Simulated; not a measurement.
# CuI: relaxation

Aim: relax the structure. Runs: cell and atoms relaxed (PAW); cell relaxed at 2 GPa (PAW); cell relaxed at 4 GPa (PAW); cell relaxed at 7 GPa (PAW); cell relaxed at 10 GPa (PAW); cell relaxed at 15 GPa (PAW).

Computed with an electronic-structure code (DFT LDA, frozen-core PAW, scalar-relativistic unless said, unless a step's input says otherwise).

7 further runs of the same task are left out: 1 that didn't finish, 6 set aside as unsound or not needed.

## Step 1: The structure to begin with

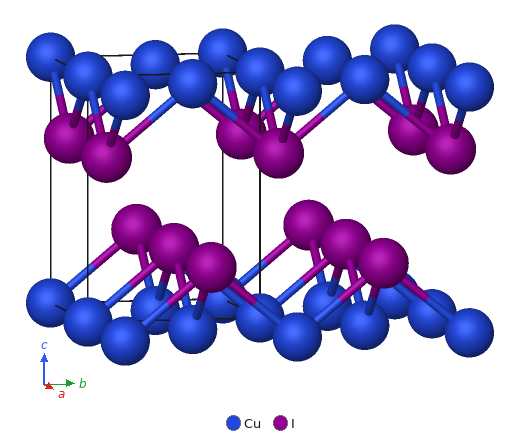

Start, viewed slightly off an axis; copper blue, iodine purple. 2×2×1 cells are drawn. Atoms on the faces are drawn again on the opposite ones.

As a file:

```cif
data_structure
_symmetry_space_group_name_H-M 'P 1'
_symmetry_Int_Tables_number 1
_cell_length_a 4.0229
_cell_length_b 4.0229
_cell_length_c 5.6506
_cell_angle_alpha 90.000
_cell_angle_beta 90.000
_cell_angle_gamma 90.000
_cell_volume 91.45
loop_
_atom_site_label
_atom_site_type_symbol
_atom_site_fract_x
_atom_site_fract_y
_atom_site_fract_z
_atom_site_occupancy
Cu1 Cu 0.00000 0.00000 0.00000 1
Cu2 Cu 0.50000 0.50000 0.00000 1
I1 I 0.00000 0.50000 0.29130 1
I2 I 0.50000 0.00000 0.70870 1
```

Cartesian axes are those of the input's lattice vectors. The structure goes back to a database entry.

## Step 2: Cell and atoms relaxed, PAW

input.yaml

```yaml
crystal:
  lattice:
    - [4.0229, 0.0, 0.0]
    - [0.0, 4.0229, 0.0]
    - [0.0, 0.0, 5.6506]
  atoms:
    - { symbol: Cu, position: [0.0, 0.0, 0.0] }
    - { symbol: Cu, position: [0.5, 0.5, 0.0] }
    - { symbol: I, position: [0.0, 0.5, 0.2913] }
    - { symbol: I, position: [0.5, 0.0, 0.7087] }
kpoints:
  mp_grid: { grid: [10, 10, 6] }
scf:
  occupations: { method: fermi_dirac, width: 0.08 }
hamiltonian:
  xc: lda
  pseudopotentials: { kind: paw }
relax:
  f_tol: 0.002
  max_steps: 80
  cell: {}
output:
  forces: true
  stress: true
```

Command:

```console
$ dft run input.yaml --threads 1 --pin off --max-ram 3072MiB --backend cpu --events-out ev --progress --plain --runs-dir out
```

The log of the run (excerpt; [...] marks lines left out):

```text
[...]
Pseudopotentials: kind: paw
Pseudopotential: Cu, paw, valence charge 19, recommended cutoff 420 eV (normal), Cu.paw
Pseudopotential: I, paw, valence charge 17, recommended cutoff 420 eV (normal), I.paw
Functional definition: SPW92
[...]
Crystal: 4 atoms, lattice volume = 91.448 Å³
Basis set: ecut = 420 eV, 1811 PW (Γ)
Bands: 44, of which v1, the nominal top of the filled ones, is band 36 counted from 1 (35 counted from 0)
Symmetry: 16 space group operations
Space group: P4/nmm (ITA 129), of the structure as read, at distance tolerance 4.5e-5 Å
k-points: 84 of 600
[...]
SCF iter   1: F=—  HF=-27823.513847 eV  |F-HF|=—  |Δ(HF+E_count)|=         —  Δρ=1.25e-2  dr2=6.64e-2  ethr=1.77e-3  ⟨swp⟩=8.8  Hψ=16545  notcnv=0  defer=6
[...]
relax step   1: F+E_penalty+E_count = -27823.49817231 eV  Δ(F+E_penalty+E_count) = +0.000e0 eV  max|allowed force component| = 3.412e-1 eV/Å  Δτ_max = 0.0000 Å  P = +0.241 GPa  Ω = 91.448 Å³  (8 SCF iters, dr2 threshold 1.00e-7 eV, accepted)
[...]
relax step   5: F+E_penalty+E_count = -27823.55846512 eV  Δ(F+E_penalty+E_count) = -3.755e-3 eV  max|allowed force component| = 3.219e-2 eV/Å  Δτ_max = 0.0095 Å  P = -0.016 GPa  Ω = 96.005 Å³  energy of the carried Pulay correction = -1.641e-3 eV  (6 SCF iters, dr2 threshold 3.29e-7 eV, accepted)
[...]
relax step   6: F+E_penalty+E_count = -27823.55856932 eV  Δ(F+E_penalty+E_count) = -1.042e-4 eV  max|allowed force component| = 5.019e-3 eV/Å  Δτ_max = 0.0092 Å  P = -0.043 GPa  Ω = 96.517 Å³  energy of the carried Pulay correction = -1.821e-3 eV  (7 SCF iters, dr2 threshold 6.47e-8 eV, accepted)
[...]
```

## Step 3: The log goes on: cell and atoms relaxed by PAW

The log, continued (excerpt; [...] marks lines left out):

```text
[...]
SCF iter   1: F=—  HF=-27823.558628 eV  |F-HF|=—  |Δ(HF+E_count)|=         —  Δρ=1.31e-4  dr2=3.58e-5  ethr=5.49e-8  ⟨swp⟩=2.0  Hψ=16256  notcnv=0
[...]
relax step   7: F+E_penalty+E_count = -27823.55862170 eV  Δ(F+E_penalty+E_count) = -5.238e-5 eV  max|allowed force component| = 1.013e-2 eV/Å  Δτ_max = 0.0003 Å  P = +0.057 GPa  Ω = 96.349 Å³  energy of the carried Pulay correction = -1.762e-3 eV  (7 SCF iters, dr2 threshold 1.57e-9 eV, [...]
relax step  10: F+E_penalty+E_count = -27823.56171020 eV  Δ(F+E_penalty+E_count) = -1.055e-4 eV  max|allowed force component| = 9.760e-4 eV/Å  Δτ_max = 0.0044 Å  P = +0.011 GPa  Ω = 96.697 Å³  energy of the carried Pulay correction = -9.743e-5 eV  (6 SCF iters, dr2 threshold 3.33e-8 eV, accepted)
[...]
        0.004364      -0.000000      -0.000000
       -0.000000       0.004364       0.000000
       -0.000000       0.000000       0.021706
  P = ⅓ Tr σ = 0.0101 GPa (0.101 kbar)
--- Relaxed structure (9 steps of the walk, 8 accepted, 2 SCFs on fresh bases) ---
  F+E_penalty+E_count = -27823.56179995 eV   max|allowed force component| = 9.230e-4 eV/Å   (the final SCF, on the basis selected at the relaxed cell)
  cell:  # Å, volume = 96.6968 Å³
    - [3.9573437280490387, -1.5047468031202653e-33, -3.4609176710405294e-33]
    - [-2.1926310559752438e-33, 3.9573437280490387, 1.3327757399065206e-33]
    - [-4.378131798810488e-33, 1.872028287035667e-33, 6.174539642811314]
  atoms:
    - { symbol: Cu, position: [1.7818167278384856e-33, -6.732305014528204e-36, 3.5976340095039885e-20] }
    - { symbol: Cu, position: [0.5000000000000001, 0.5000000000000001, 3.597634009504052e-20] }
    - { symbol: I, position: [-1.497563803941408e-33, 0.5000000000000001, 0.2712697132290562] }
    - { symbol: I, position: [0.5000000000000001, 6.732305014528277e-36, 0.7287302867709436] }
```

It took 2.3 min on 1 thread of Intel Xeon Platinum 8488C (Sapphire Rapids), shared host; peak memory 0.59 GiB.

Step by step:

```csv
step,energy from step 1 (eV/cell),largest force component (eV/Å),pressure (GPa),volume (Å³)
1,0.0000,0.3412,0.24,91.45
2,-0.0324,0.3091,0.51,97.21
3,-0.0473,0.0815,-0.01,96.36
4,-0.0565,0.0430,-0.17,95.90
5,-0.0603,0.0322,-0.02,96.01
6,-0.0604,0.0050,-0.04,96.52
7x,-0.0605,0.0101,0.06,96.35
8,-0.0604,0.0000,0.00,96.43
9,-0.0634,0.0004,0.04,96.43
10,-0.0635,0.0010,0.01,96.70
11,-0.0636,0.0009,0.01,96.70
```

Step 1 is the start. Steps 9, 11 repeat the geometry before on a plane-wave basis chosen anew for that cell, so the energy can jump there without any move; the table keeps such jumps. 1 step was tried and not accepted (marked x).

| input's cell | before | after | change |
| --- | --- | --- | --- |
| a (Å) | 4.023 | 3.957 | -1.6 % |
| b (Å) | 4.023 | 3.957 | -1.6 % |
| c (Å) | 5.651 | 6.175 | +9.3 % |
| volume (Å³/atom) | 22.86 | 24.17 | +5.7 % |

The largest move, 0.12 Å, apart from the change of the cell, is shared by several atoms, I3 among them.

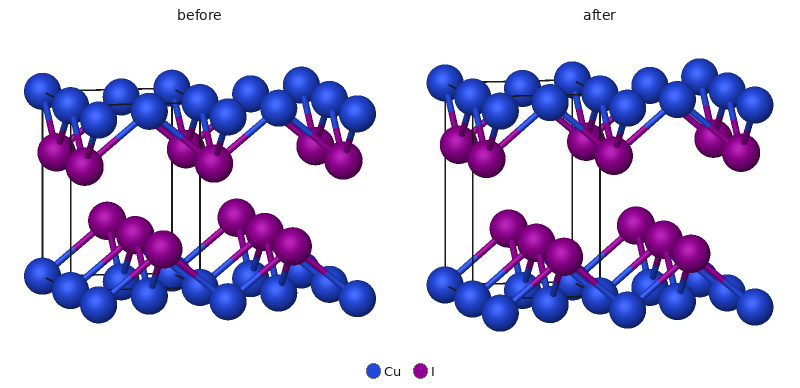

Before and after, at one scale.

## Step 4: Cell relaxed at 2 GPa, PAW

input.yaml

```yaml
crystal:
  lattice:
    - [3.95734372805, 0.0, 0.0]
    - [0.0, 3.95734372805, 0.0]
    - [0.0, 0.0, 6.17453964281]
  atoms:
    - { symbol: Cu, position: [0.0, 0.0, 0.0] }
    - { symbol: Cu, position: [0.5, 0.5, 0.0] }
    - { symbol: I, position: [0.0, 0.5, 0.271269713229] }
    - { symbol: I, position: [0.5, 0.0, 0.728730286771] }
kpoints:
  mp_grid: { grid: [6, 6, 4] }
scf:
  occupations: { method: fixed }
hamiltonian:
  xc: lda
  pseudopotentials: { kind: paw }
relax:
  f_tol: 0.002
  max_steps: 80
  cell: { p_target: 2 }
output:
  forces: true
  stress: true
```

Command:

```console
$ dft run input.yaml --threads 1 --pin off --max-ram 3072MiB --backend cpu --events-out ev --progress --plain --runs-dir out
```

The log of the run (excerpt; [...] marks lines left out):

```text
[...]
[... 4 set-up lines as earlier in the session ...]
[...]
Crystal: 4 atoms, lattice volume = 96.697 Å³
Basis set: ecut = 420 eV, 1909 PW (Γ)
Bands: 44, of which v1, the nominal top of the filled ones, is band 36 counted from 1 (35 counted from 0)
[... 1 set-up line as earlier in the session ...]
Space group: P4/nmm (ITA 129), of the structure as read, at distance tolerance 4.6e-5 Å
k-points: 30 of 144
[...]
SCF iter   1: F=—  HF=-27823.574816 eV  |F-HF|=—  |Δ(HF+E_count)|=         —  Δρ=1.26e-2  dr2=7.47e-2  ethr=1.77e-3  ⟨swp⟩=4.9  Hψ=4503  notcnv=0  defer=171
[...]
relax step   1: F+E_penalty+E_count = -27823.55809935 eV  Δ(F+E_penalty+E_count) = +0.000e0 eV  max|allowed force component| = 2.632e-5 eV/Å  Δτ_max = 0.0000 Å  P = +0.031 GPa  Ω = 96.697 Å³  (8 SCF iters, dr2 threshold 1.00e-7 eV, accepted)
[...]
relax step   2: F+E_penalty+E_count = -27823.48509791 eV  Δ(F+E_penalty+E_count) = +7.300e-2 eV  max|allowed force component| = 1.663e-1 eV/Å  Δτ_max = 0.1171 Å  P = +2.712 GPa  Ω = 88.209 Å³  energy of the carried Pulay correction = +3.105e-3 eV  (8 SCF iters, dr2 threshold 4.00e-7 eV, accepted)
[...]
relax step   3: F+E_penalty+E_count = -27823.52369112 eV  Δ(F+E_penalty+E_count) = -3.859e-2 eV  max|allowed force component| = 2.454e-1 eV/Å  Δτ_max = 0.0734 Å  P = +2.755 GPa  Ω = 90.977 Å³  energy of the carried Pulay correction = +2.060e-3 eV  (8 SCF iters, dr2 threshold 4.00e-7 eV, accepted)
[...]
SCF iter   7: F=-27823.525243 eV  HF=-27823.525243 eV  |F-HF|=1.09e-7  |Δ(HF+E_count)|=   4.79e-8  Δρ=1.01e-5  dr2=7.95e-8  ethr=5.56e-10  ⟨swp⟩=4.0  Hψ=4330  notcnv=0
[...]
```

## Step 5: The log goes on: cell relaxed at 2 GPa

The log, continued (excerpt; [...] marks lines left out):

```text
relax step   4: F+E_penalty+E_count = -27823.52524265 eV  Δ(F+E_penalty+E_count) = -1.552e-3 eV  max|allowed force component| = 1.615e-2 eV/Å  Δτ_max = 0.0286 Å  P = +2.112 GPa  Ω = 90.589 Å³  energy of the carried Pulay correction = +2.207e-3 eV  (7 SCF iters, dr2 threshold 4.00e-7 eV, accepted)
[...]
relax step   6: F+E_penalty+E_count = -27823.52603777 eV  Δ(F+E_penalty+E_count) = -1.238e-4 eV  max|allowed force component| = 3.058e-4 eV/Å  Δτ_max = 0.0011 Å  P = +2.005 GPa  Ω = 90.636 Å³  energy of the carried Pulay correction = +2.193e-3 eV  (6 SCF iters, dr2 threshold 9.82e-9 eV, accepted)
[...]
  atom   4  I      0.00000000     0.00000000     0.00023675
[...]
--- Stress (GPa, compression-positive) ---
        2.013706       0.000000       0.000000
        0.000000       2.013706       0.000000
        0.000000       0.000000       1.989780
  P = ⅓ Tr σ = 2.0057 GPa (20.057 kbar)
--- Relaxed structure (6 steps of the walk, 6 accepted, 1 SCFs on fresh bases) ---
  F+E_penalty+E_count = -27823.52382296 eV   max|allowed force component| = 2.368e-4 eV/Å   (the final SCF, on the basis selected at the relaxed cell)
  cell:  # Å, volume = 90.6364 Å³
    - [3.90858615294051, 1.6605051078356628e-34, 0.0]
    - [8.302525539178314e-35, 3.90858615294051, 0.0]
    - [0.0, 0.0, 5.932846246956059]
  atoms:
    - { symbol: Cu, position: [1.2518506686672267e-34, 2.897043368335104e-35, 5.618956477174204e-19] }
    - { symbol: Cu, position: [0.5, 0.5, 5.618956477174204e-19] }
    - { symbol: I, position: [-3.450431227989395e-35, 0.5, 0.28342264859580446] }
    - { symbol: I, position: [0.5, 1.6767978892906447e-35, 0.7165773514041958] }
```

Wall time 32 s (1 thread of Intel Xeon Platinum 8488C (Sapphire Rapids), shared host); peak memory 0.46 GiB.

Step by step:

```csv
step,energy from step 1 (eV/cell),largest force component (eV/Å),pressure (GPa),volume (Å³)
1,0.0000,0.0000,0.03,96.70
2,0.0730,0.1663,2.71,88.21
3,0.0344,0.2454,2.75,90.98
4,0.0329,0.0162,2.11,90.59
5,0.0322,0.0039,2.04,90.63
6,0.0321,0.0003,2.01,90.64
7,0.0343,0.0002,2.01,90.64
```

Step 1 is the start. Step 7 repeats the geometry before on a plane-wave basis chosen anew for that cell, so the energy can jump there without any move; the table keeps such jumps.

| input's cell | before | after | change |
| --- | --- | --- | --- |
| a (Å) | 3.957 | 3.909 | -1.2 % |
| b (Å) | 3.957 | 3.909 | -1.2 % |
| c (Å) | 6.175 | 5.933 | -3.9 % |
| volume (Å³/atom) | 24.17 | 22.66 | -6.3 % |

The largest move, 0.07 Å, apart from the change of the cell, is shared by several atoms, I3 among them.

## Step 6: Cell relaxed at 4 GPa, PAW

Changes to input.yaml since step 4:

```diff
@@ -20,3 +20,3 @@
   max_steps: 80
-  cell: { p_target: 2 }
+  cell: { p_target: 4 }
 output:
```

Command:

```console
$ dft run input.yaml --threads 1 --pin off --max-ram 3072MiB --backend cpu --events-out ev --progress --plain --runs-dir out
```

The log of the run (excerpt; [...] marks lines left out):

```text
[...]
[... 4 set-up lines as earlier in the session ...]
[...]
Crystal: 4 atoms, lattice volume = 96.697 Å³
Basis set: ecut = 420 eV, 1909 PW (Γ)
Bands: 44, of which v1, the nominal top of the filled ones, is band 36 counted from 1 (35 counted from 0)
[... 2 set-up lines as earlier in the session ...]
k-points: 30 of 144
[...]
SCF iter   1: F=—  HF=-27823.574816 eV  |F-HF|=—  |Δ(HF+E_count)|=         —  Δρ=1.26e-2  dr2=7.47e-2  ethr=1.77e-3  ⟨swp⟩=4.9  Hψ=4503  notcnv=0  defer=171
[...]
relax step   1: F+E_penalty+E_count = -27823.55809935 eV  Δ(F+E_penalty+E_count) = +0.000e0 eV  max|allowed force component| = 2.632e-5 eV/Å  Δτ_max = 0.0000 Å  P = +0.031 GPa  Ω = 96.697 Å³  (8 SCF iters, dr2 threshold 1.00e-7 eV, accepted)
[...]
relax step   3: F+E_penalty+E_count = -27823.45938080 eV  Δ(F+E_penalty+E_count) = -9.666e-3 eV  max|allowed force component| = 1.238e-3 eV/Å  Δτ_max = 0.0071 Å  P = +3.999 GPa  Ω = 86.961 Å³  energy of the carried Pulay correction = +3.580e-3 eV  (6 SCF iters, dr2 threshold 2.99e-7 eV, accepted)
[...]
relax step   4: F+E_penalty+E_count = -27823.46035105 eV  Δ(F+E_penalty+E_count) = -9.703e-4 eV  max|allowed force component| = 1.327e-2 eV/Å  Δτ_max = 0.0016 Å  P = +3.996 GPa  Ω = 86.957 Å³  energy of the carried Pulay correction = +3.587e-3 eV  (5 SCF iters, dr2 threshold 2.11e-7 eV, accepted)
[...]
```

## Step 7: The log goes on: cell relaxed at 4 GPa

Output, continued (excerpt; [...] marks lines left out):

```text
SCF iter   1: F=—  HF=-27823.457750 eV  |F-HF|=—  |Δ(HF+E_count)|=         —  Δρ=4.81e-4  dr2=2.36e-4  ethr=2.90e-7  ⟨swp⟩=3.0  Hψ=5699  notcnv=0  defer=90
[...]
relax step   5: F+E_penalty+E_count = -27823.45769961 eV  Δ(F+E_penalty+E_count) = +2.651e-3 eV  max|allowed force component| = 1.030e-2 eV/Å  Δτ_max = 0.0051 Å  P = +3.970 GPa  Ω = 86.839 Å³  energy of the carried Pulay correction = +3.637e-3 eV  (6 SCF iters, dr2 threshold 2.85e-8 eV, accepted)
[...]
relax step   6: F+E_penalty+E_count = -27823.45769878 eV  Δ(F+E_penalty+E_count) = +8.225e-7 eV  max|allowed force component| = 3.290e-5 eV/Å  Δτ_max = 0.0009 Å  P = +4.001 GPa  Ω = 86.839 Å³  energy of the carried Pulay correction = +3.637e-3 eV  (5 SCF iters, dr2 threshold 6.63e-9 eV, accepted)
[...]
  atom   4  I      0.00000000     0.00000000    -0.00014003
[...]
--- Stress (GPa, compression-positive) ---
        4.000344       0.000000       0.000000
        0.000000       4.000344       0.000000
        0.000000       0.000000       3.988782
  P = ⅓ Tr σ = 3.9965 GPa (39.965 kbar)
--- Relaxed structure (6 steps of the walk, 6 accepted, 1 SCFs on fresh bases) ---
  F+E_penalty+E_count = -27823.45407234 eV   max|allowed force component| = 1.400e-4 eV/Å   (the final SCF, on the basis selected at the relaxed cell)
  cell:  # Å, volume = 86.8390 Å³
    - [3.869563930645266, -1.873257324777107e-33, 0.0]
    - [-2.127522169414443e-34, 3.869563930645266, 0.0]
    - [0.0, 0.0, 5.799500114711206]
  atoms:
    - { symbol: Cu, position: [-3.07972374068475e-35, 4.865535770873476e-35, 0.0] }
    - { symbol: Cu, position: [0.5000000000000001, 0.5000000000000001, 0.0] }
    - { symbol: I, position: [-5.703192112379167e-36, 0.5000000000000001, 0.290439443752663] }
    - { symbol: I, position: [0.5000000000000001, -4.872664761013955e-35, 0.7095605562473369] }
```

It took 37 s on 1 thread of Intel Xeon Platinum 8488C (Sapphire Rapids), shared host; peak memory 0.45 GiB.

Step by step:

```csv
step,energy from step 1 (eV/cell),largest force component (eV/Å),pressure (GPa),volume (Å³)
1,0.0000,0.0000,0.03,96.70
2,0.1084,0.0481,4.08,86.61
3,0.0987,0.0012,4.00,86.96
4,0.0977,0.0133,4.00,86.96
5,0.1004,0.0103,3.97,86.84
6,0.1004,0.0000,4.00,86.84
7,0.1040,0.0001,4.00,86.84
```

Step 1 is the start. Step 7 repeats the geometry before on a plane-wave basis chosen anew for that cell, so the energy can jump there without any move; the table keeps such jumps.

| input's cell | before | after | change |
| --- | --- | --- | --- |
| a (Å) | 3.957 | 3.870 | -2.2 % |
| b (Å) | 3.957 | 3.870 | -2.2 % |
| c (Å) | 6.175 | 5.800 | -6.1 % |
| volume (Å³/atom) | 24.17 | 21.71 | -10.2 % |

The largest move, 0.11 Å, apart from the change of the cell, is shared by several atoms, I4 among them.

## Step 8: Cell relaxed at 7 GPa, PAW

Changes to input.yaml since step 6:

```diff
@@ -20,3 +20,3 @@
   max_steps: 80
-  cell: { p_target: 4 }
+  cell: { p_target: 7 }
 output:
```

Command:

```console
$ dft run input.yaml --threads 1 --pin off --max-ram 3072MiB --backend cpu --events-out ev --progress --plain --runs-dir out
```

The log of the run (excerpt; [...] marks lines left out):

```text
[...]
[... 4 set-up lines as earlier in the session ...]
[...]
Crystal: 4 atoms, lattice volume = 96.697 Å³
Basis set: ecut = 420 eV, 1909 PW (Γ)
Bands: 44, of which v1, the nominal top of the filled ones, is band 36 counted from 1 (35 counted from 0)
[... 2 set-up lines as earlier in the session ...]
k-points: 30 of 144
[...]
SCF iter   1: F=—  HF=-27823.574816 eV  |F-HF|=—  |Δ(HF+E_count)|=         —  Δρ=1.26e-2  dr2=7.47e-2  ethr=1.77e-3  ⟨swp⟩=4.9  Hψ=4503  notcnv=0  defer=171
[...]
relax step   1: F+E_penalty+E_count = -27823.55809935 eV  Δ(F+E_penalty+E_count) = +0.000e0 eV  max|allowed force component| = 2.632e-5 eV/Å  Δτ_max = 0.0000 Å  P = +0.031 GPa  Ω = 96.697 Å³  (8 SCF iters, dr2 threshold 1.00e-7 eV, accepted)
[...]
relax step   3: F+E_penalty+E_count = -27823.24293378 eV  Δ(F+E_penalty+E_count) = +1.627e-1 eV  max|allowed force component| = 2.737e-1 eV/Å  Δτ_max = 0.0803 Å  P = +7.684 GPa  Ω = 81.246 Å³  energy of the carried Pulay correction = +5.863e-3 eV  (7 SCF iters, dr2 threshold 4.00e-7 eV, accepted)
[...]
relax step   4: F+E_penalty+E_count = -27823.32438757 eV  Δ(F+E_penalty+E_count) = -8.145e-2 eV  max|allowed force component| = 1.745e-2 eV/Å  Δτ_max = 0.0381 Å  P = +6.915 GPa  Ω = 82.870 Å³  energy of the carried Pulay correction = +5.197e-3 eV  (7 SCF iters, dr2 threshold 4.00e-7 eV, accepted)
[...]
SCF iter   1: F=—  HF=-27823.326411 eV  |F-HF|=—  |Δ(HF+E_count)|=         —  Δρ=7.93e-4  dr2=3.36e-4  ethr=4.68e-7  ⟨swp⟩=2.1  Hψ=6034  notcnv=0  defer=90
[...]
```

## Step 9: More of the same log: cell relaxed at 7 GPa

Output, continued (excerpt; [...] marks lines left out):

```text
[...]
SCF iter   2: F=—  HF=-27823.326366 eV  |F-HF|=—  |Δ(HF+E_count)|=   4.56e-5  Δρ=4.37e-4  dr2=9.35e-5  ethr=4.66e-7  ⟨swp⟩=2.2  Hψ=1777  notcnv=0  defer=90
[...]
relax step   5: F+E_penalty+E_count = -27823.32632923 eV  Δ(F+E_penalty+E_count) = -1.942e-3 eV  max|allowed force component| = 3.656e-2 eV/Å  Δτ_max = 0.0052 Å  P = +6.809 GPa  Ω = 82.880 Å³  energy of the carried Pulay correction = +5.202e-3 eV  (6 SCF iters, dr2 threshold 4.00e-7 eV, accepted)
[...]
relax step   7: F+E_penalty+E_count = -27823.32164478 eV  Δ(F+E_penalty+E_count) = -1.713e-3 eV  max|allowed force component| = 1.892e-6 eV/Å  Δτ_max = 0.0004 Å  P = +7.000 GPa  Ω = 82.767 Å³  energy of the carried Pulay correction = +5.250e-3 eV  (5 SCF iters, dr2 threshold 1.38e-8 eV, accepted)
[...]
  atom   4  I      0.00000000     0.00000000    -0.00022790
[...]
--- Stress (GPa, compression-positive) ---
        6.990566       0.000000       0.000000
        0.000000       6.990566       0.000000
        0.000000       0.000000       6.974090
  P = ⅓ Tr σ = 6.9851 GPa (69.851 kbar)
--- Relaxed structure (7 steps of the walk, 7 accepted, 1 SCFs on fresh bases) ---
  F+E_penalty+E_count = -27823.31670170 eV   max|allowed force component| = 2.279e-4 eV/Å   (the final SCF, on the basis selected at the relaxed cell)
  cell:  # Å, volume = 82.7673 Å³
    - [3.8198224626218673, 1.6605051078356628e-34, 0.0]
    - [1.6605051078356628e-34, 3.8198224626218673, 0.0]
    - [0.0, 0.0, 5.67247228803264]
  atoms:
    - { symbol: Cu, position: [6.387575165864665e-35, 8.935000976060692e-35, 3.1191474276627284e-35] }
    - { symbol: Cu, position: [0.5, 0.5, -1.5595737138313642e-35] }
    - { symbol: I, position: [-3.9542131979162205e-35, 0.5, 0.2974147945862278] }
    - { symbol: I, position: [0.5, -7.79436255358486e-35, 0.7025852054137721] }
```

Wall time 33 s (1 thread of Intel Xeon Platinum 8488C (Sapphire Rapids), shared host); peak memory 0.45 GiB.

Step by step:

| step | energy from step 1 (eV/cell) | largest force component (eV/Å) | pressure (GPa) | volume (Å³) |
| --- | --- | --- | --- | --- |
| 1 | 0.0000 | 0.0000 | 0.03 | 96.70 |
| 2 | 0.1525 | 0.1429 | 5.65 | 85.21 |
| 3 | 0.3152 | 0.2737 | 7.68 | 81.25 |
| 4 | 0.2337 | 0.0175 | 6.92 | 82.87 |
| 5 | 0.2318 | 0.0366 | 6.81 | 82.88 |
| 6 | 0.2382 | 0.0105 | 7.06 | 82.73 |
| 7 | 0.2365 | 0.0000 | 7.00 | 82.77 |
| 8 | 0.2414 | 0.0002 | 6.99 | 82.77 |

Step 1 is the start. Step 8 repeats the geometry before on a plane-wave basis chosen anew for that cell, so the energy can jump there without any move; the table keeps such jumps.

| input's cell | before | after | change |
| --- | --- | --- | --- |
| a (Å) | 3.957 | 3.820 | -3.5 % |
| b (Å) | 3.957 | 3.820 | -3.5 % |
| c (Å) | 6.175 | 5.672 | -8.1 % |
| volume (Å³/atom) | 24.17 | 20.69 | -14.4 % |

The largest move, 0.15 Å, apart from the change of the cell, is shared by several atoms, I4 among them.

(Continued in part 2 of 2.)
